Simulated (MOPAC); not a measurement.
**PM6 run of C3H6I2 (1,2-diiodopropane)**

Aim: the adiabatic ionisation energy of C3H6I2 (1,2-diiodopropane) at PM6, from 2 runs. 

The calculation is run with MOPAC 23.2.5.

5 further runs of the same task are left out: 1 that didn't finish, 4 set aside as unsound or not needed.

**The experiment to reproduce.**

CRC Handbook of Chemistry and Physics quotes, for the gas at 298.15 K: heat of formation 8.5 kcal/mol.

How close the calculation comes is told below.

## (1) The system as given

The species is C3H6I2 (11 atoms), meant as a singlet with charge 0. SMILES: `CC(I)CI`. All atoms were displaced at random from a relaxed shape. The run starts from this shape.

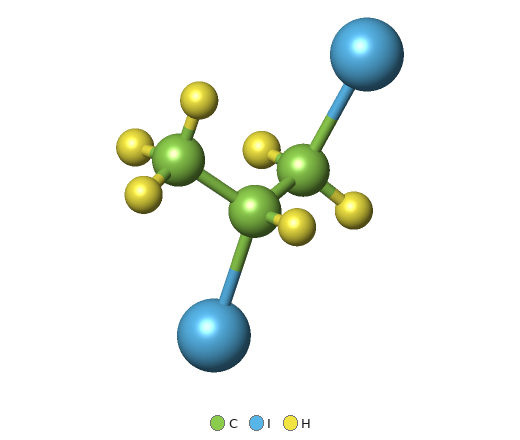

Viewed from a chosen angle; carbon green, iodine blue, hydrogen yellow.

## (2) A structure relaxation at PM6

File calc.mop:

```
PM6 EF DISP GNORM=0.05 GRADIENTS PRECISE CYCLES=300 AUX(PRECISION=9) THREADS=1

CC(I)CI
C -1.119199 1 -0.558311 1 0.412895 1
C 0.325780 1 -0.082924 1 0.482139 1
I 1.670211 1 -1.786479 1 0.785412 1
C 0.794859 1 0.603015 1 -0.764165 1
I -0.222118 1 2.514985 1 -1.051259 1
H -1.780809 1 0.285051 1 0.312946 1
H -1.267256 1 -1.224843 1 -0.440928 1
H -1.379618 1 -1.107283 1 1.308822 1
H 0.504171 1 0.538655 1 1.348682 1
H 1.862919 1 0.845176 1 -0.744887 1
H 0.571929 1 0.023641 1 -1.663735 1
```

On the command line:

```bash
$ mopac calc.mop
```

calc.out:

```text
MOPAC v23.2.5
PM6 CALCULATION RESULTS
[...]
 *  GNORM      - EXIT WHEN GRADIENT NORM DROPS BELOW 0.050
[...]
           Empirical Formula: C3 H6 I2  =    11 atoms
      MOLECULAR POINT GROUP   :   C1
[...]
 CYCLE:     1 TIME:   0.008 TIME LEFT:  2.00D  GRAD.:    43.930 HEAT:  11.79939
[...]
 CYCLE:    41 TIME:   0.008 TIME LEFT:  2.00D  GRAD.:     0.043 HEAT:  10.60584
[...]
     SCF FIELD WAS ACHIEVED
[...]
                              SUM =         10.60584 KCAL/MOL = FINAL HEAT OF FORMATION
          TOTAL ENERGY            =       -946.88470 EV
          ELECTRONIC ENERGY       =      -3117.45978 EV
          CORE-CORE REPULSION     =       2170.57508 EV
          COSMO AREA              =        157.45 SQUARE ANGSTROMS
          COSMO VOLUME            =        158.51 CUBIC ANGSTROMS
          GRADIENT NORM           =          0.04277          =       0.01290 PER ATOM
          IONIZATION POTENTIAL    =          9.897766 EV
          HOMO LUMO ENERGIES (EV) =         -9.898 -1.703
          NO. OF FILLED LEVELS    =         16
          MOLECULAR WEIGHT        =        295.8894         POINT GROUP:  C1
[...]
                             CARTESIAN COORDINATES
   1    C       -1.110268339    -0.577522027     0.422521143
   2    C        0.306323056    -0.067430999     0.474671703
   3    I        1.673763565    -1.787930206     0.784765619
   4    C        0.784961064     0.610738628    -0.773178952
   5    I       -0.211515174     2.519213930    -1.052745317
   6    H       -1.825506295     0.257240500     0.314649306
   7    H       -1.291947506    -1.257565128    -0.421739348
   8    H       -1.392963730    -1.120403038     1.335912452
   9    H        0.484611119     0.547821340     1.385302804
  10    H        1.861639263     0.857506989    -0.754459413
  11    H        0.587172188     0.030799962    -1.691170519
           Empirical Formula: C3 H6 I2  =    11 atoms
[...]
              NET ATOMIC CHARGES AND DIPOLE CONTRIBUTIONS
  ATOM NO.   TYPE          CHARGE      No. of ELECS.   s-Pop       p-Pop       d-Pop
    1          C          -0.508555        4.5086     1.08698     3.42157
    2          C           0.018662        3.9813     1.10133     2.88001
    3          I          -0.180835        7.1808     1.98592     5.19037     0.00454
    4          C          -0.326695        4.3267     1.11086     3.21584
    5          I          -0.105407        7.1054     1.98326     5.11741     0.00473
    6          H           0.183618        0.8164     0.81638
    7          H           0.176697        0.8233     0.82330
    8          H           0.176510        0.8235     0.82349
    9          H           0.170347        0.8297     0.82965
   10          H           0.199354        0.8006     0.80065
   11          H           0.196305        0.8037     0.80369
 DIPOLE           X         Y         Z       TOTAL
 POINT-CHG.    -0.994     0.232    -0.056     1.022
 HYBRID         0.055     0.015    -0.101     0.116
 SUM           -0.939     0.246    -0.158     0.983
[...]
 * JOB ENDED NORMALLY *
[...]
```

It took 0.46 s on 1 thread of AMD EPYC 7R43 (Zen 3), shared host.

Step by step:

```
step  energy from the first frame kept (eV)  largest force (eV/Å)
   0                                 0.0000                1.1167
   2                                -0.0398                0.5160
   4                                -0.0467                0.2516
   6                                -0.0487                0.2576
   8                                -0.0499                0.0861
  10                                -0.0506                0.0448
  12                                -0.0510                0.0315
  14                                -0.0514                0.0359
  16                                -0.0516                0.0221
  18                                -0.0517                0.0115
  20                                -0.0517                0.0077
  22                                -0.0517                0.0036
  24                                -0.0517                0.0028
  26                                -0.0517                0.0028
  28                                -0.0517                0.0018
  30                                -0.0517                0.0020
  32                                -0.0517                0.0045
  34                                -0.0518                0.0026
  36                                -0.0518                0.0024
  38                                -0.0518                0.0020
  40                                -0.0518                0.0008
```

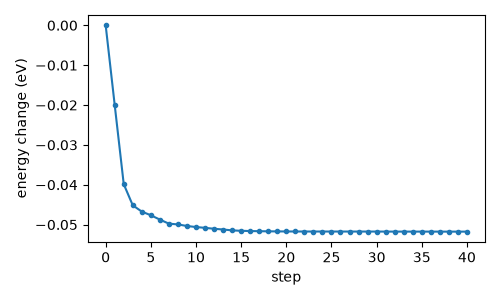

Energy along the run.

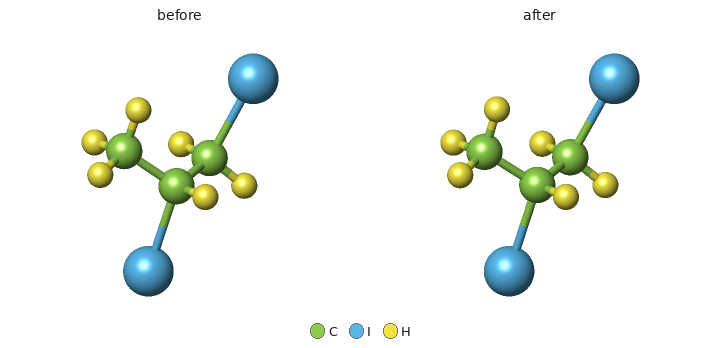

Before and after, at one scale.

After the run. Bond lengths: C1–C2 1.507 Å, C2–I3 2.219 Å, C2–C4 1.499 Å, C4–I5 2.171 Å, C1–H6 1.105 Å, C1–H7 1.099 Å, C1–H8 1.100 Å, C2–H9 1.113 Å, C4–H10 1.105 Å, C4–H11 1.104 Å. Some angles: C1–C2–I3 108.8°, C1–C2–C4 115.1°, I3–C2–C4 105.7°, C2–C4–I5 111.0°, C1–C2–H9 111.5°, I3–C2–H9 102.4°, C4–C2–H9 112.3°, C2–C1–H6 110.9°, C2–C1–H7 113.0°, C2–C1–H8 112.3°.

## (3) The doublet cation: a structure relaxation at PM6

File run.mop:

```
PM6 DOUBLET UHF GNORM=0.05 CYCLES=300 CHARGE=1 DISP AUX(PRECISION=6) T=10M THREADS=1
C3H6I2

C     -1.110268 1    -0.577522 1     0.422521 1
C      0.306323 1    -0.067431 1     0.474672 1
I      1.673764 1    -1.787930 1     0.784766 1
C      0.784961 1     0.610739 1    -0.773179 1
I     -0.211515 1     2.519214 1    -1.052745 1
H     -1.825506 1     0.257241 1     0.314649 1
H     -1.291948 1    -1.257565 1    -0.421739 1
H     -1.392964 1    -1.120403 1     1.335912 1
H      0.484611 1     0.547821 1     1.385303 1
H      1.861639 1     0.857507 1    -0.754459 1
H      0.587172 1     0.030800 1    -1.691171 1
```

On the command line:

```bash
$ mopac run.mop
```

run.out (excerpt; [...] marks lines left out):

```text
MOPAC v23.2.5
PM6 CALCULATION RESULTS
[...]
 *  GNORM      - EXIT WHEN GRADIENT NORM DROPS BELOW 0.050
[...]
           Empirical Formula: C3 H6 I2  =    11 atoms
      MOLECULAR POINT GROUP   :   C1
[...]
 CYCLE:     1 TIME:   0.469 TIME LEFT:  9.99M  GRAD.:    68.411 HEAT:  223.2237
[...]
 CYCLE:    62 TIME:   0.008 TIME LEFT:  9.98M  GRAD.:     0.048 HEAT:  217.3126
[...]
     SCF FIELD WAS ACHIEVED
[...]
                              SUM =        217.31262 KCAL/MOL = FINAL HEAT OF FORMATION
          TOTAL ENERGY            =       -937.92105 EV
          ELECTRONIC ENERGY       =      -3091.08922 EV
          CORE-CORE REPULSION     =       2153.16817 EV
          COSMO AREA              =        158.80 SQUARE ANGSTROMS
          COSMO VOLUME            =        160.09 CUBIC ANGSTROMS
          GRADIENT NORM           =          0.04846          =       0.01461 PER ATOM
          IONIZATION POTENTIAL    =         14.060392 EV
          ALPHA SOMO LUMO (EV)    =        -14.060 -6.650
          BETA  SOMO LUMO (EV)    =        -14.087 -7.785
          NO. OF ALPHA ELECTRONS  =         16
          NO. OF BETA  ELECTRONS  =         15
          MOLECULAR WEIGHT        =        295.8894         POINT GROUP:  C1
[...]
                             CARTESIAN COORDINATES
[...]
              NET ATOMIC CHARGES AND DIPOLE CONTRIBUTIONS
  ATOM NO.   TYPE          CHARGE      No. of ELECS.   s-Pop       p-Pop       d-Pop
    1          C          -0.638408        4.6384     1.09520     3.54320
    2          C           0.375411        3.6246     1.16360     2.46099
    3          I           0.280502        6.7195     1.99377     4.72204     0.00370
    4          C          -0.532749        4.5327     1.10460     3.42815
    5          I           0.135856        6.8641     1.98390     4.87450     0.00574
    6          H           0.261136        0.7389     0.73886
    7          H           0.226413        0.7736     0.77359
    8          H           0.224301        0.7757     0.77570
    9          H           0.176042        0.8240     0.82396
   10          H           0.244341        0.7557     0.75566
   11          H           0.247156        0.7528     0.75284
 DIPOLE           X         Y         Z       TOTAL
 POINT-CHG.    -0.895    -2.722     1.947     3.464
 HYBRID         0.036     0.007    -0.150     0.155
 SUM           -0.859    -2.715     1.796     3.367
[...]
 * JOB ENDED NORMALLY *
[...]
```

Wall time 1.4 s (1 thread of AMD EPYC 7R43 (Zen 3), shared host).

Steps, from the record of the run:

```
step  energy from the first frame kept (eV)  largest force (eV/Å)
   0                                 0.0000                2.3515
   3                                -0.2037                0.7021
   6                                -0.2304                0.4168
   9                                -0.2458                0.2694
  12                                -0.2500                0.0866
  15                                -0.2516                0.0463
  18                                -0.2531                0.0456
  21                                -0.2548                0.0524
  24                                -0.2554                0.0208
  27                                -0.2559                0.0307
  30                                -0.2561                0.0104
  33                                -0.2561                0.0095
  36                                -0.2562                0.0099
  39                                -0.2562                0.0051
  42                                -0.2562                0.0069
  45                                -0.2563                0.0052
  48                                -0.2563                0.0093
  51                                -0.2563                0.0031
  54                                -0.2563                0.0016
  57                                -0.2563                0.0017
  60                                -0.2563                0.0013
  61                                -0.2563                0.0012
```

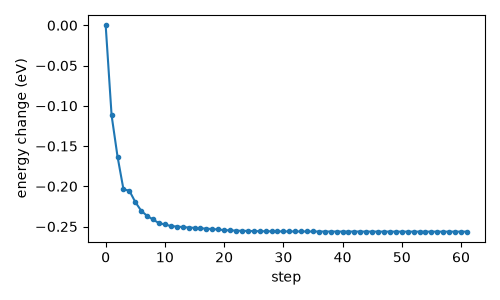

Energy along the run.

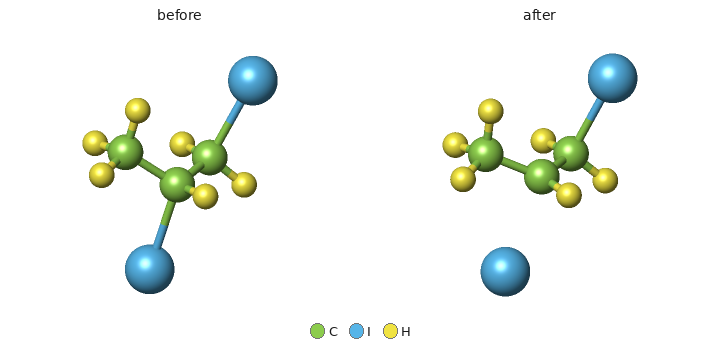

Before and after, at one scale.

After the run. Bond lengths: C1–C2 1.472 Å, C2–I3 2.499 Å, C2–C4 1.462 Å, C4–I5 2.141 Å, C1–H6 1.124 Å, C1–H7 1.107 Å, C1–H8 1.107 Å, C2–H9 1.113 Å, C4–H10 1.112 Å, C4–H11 1.113 Å. Some angles: C1–C2–I3 95.6°, C1–C2–C4 120.5°, I3–C2–C4 104.4°, C2–C4–I5 104.3°, C1–C2–H9 116.8°, I3–C2–H9 93.5°, C4–C2–H9 117.1°, C2–C1–H6 110.4°, C2–C1–H7 116.0°, C2–C1–H8 115.5°.

## (4) Results

Level: PM6.

```
                                                               quantity           value
                                    run 1, PM6: total energy at the end    -34.79737 Eh
                                              run 1, PM6: dipole moment          0.98 D
                                                run 1, PM6: HOMO energy        -9.90 eV
                                                run 1, PM6: LUMO energy        -1.70 eV
                                              run 1, PM6: HOMO–LUMO gap         8.20 eV
                                          run 1, PM6: heat of formation   10.6 kcal/mol
                                doublet cation: total energy at the end    -34.46796 Eh
                             doublet cation: HOMO energy (over α and β)       -14.06 eV
                             doublet cation: LUMO energy (over α and β)        -7.79 eV
                                      doublet cation: heat of formation  217.3 kcal/mol
                                                   doublet cation: ⟨S²⟩           0.783
adiabatic ionisation energy (to the doublet cation, no zero-point term)        8.964 eV
```

What this shows: The adiabatic ionisation energy (to the doublet cation, no zero-point term) is 8.96 eV (207 kcal/mol). The optimisation (run 1, PM6) took 40 steps and changed the energy by -0.052 eV. The measured heat of formation at 298 K is 8.5 kcal/mol (CRC Handbook of Chemistry and Physics); the method is off by +2.1 kcal/mol. The optimisation (doublet cation) took 61 steps and changed the energy by -0.256 eV.
